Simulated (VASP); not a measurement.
# Electron bands of Bi

Bi, hexagonal, space group P6₃/mmc (No. 194); a = 4.537 Å and c = 5.200 Å. The bands below were taken from a PBE calculation with spin–orbit coupling by VASP (8 × 8 × 6 k-points). Zero is the Fermi level.

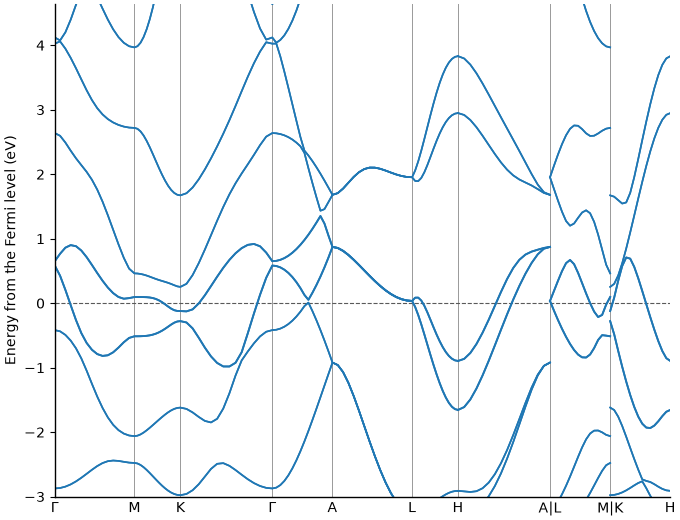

Two bands cross the Fermi level on these lines, each for both spins, so there is no gap. The lowest of them runs from −1.94 eV between H and K (about 33 % of the way from H) to 0.87 eV at A. Another, higher up, runs from −0.90 eV at H to 1.35 eV between A and Γ (about 20 % of the way from A). This is not the usual form of Bi, which has the space group R3̄m.

Measured cost: 2.2 min on 4 MPI ranks of AMD EPYC 7R43 (Zen 3), shared host (VASP, SCF and bands, PBE, spin-orbit, Bi, 2 atoms, k-mesh 8×8×6, cutoff 400 eV).
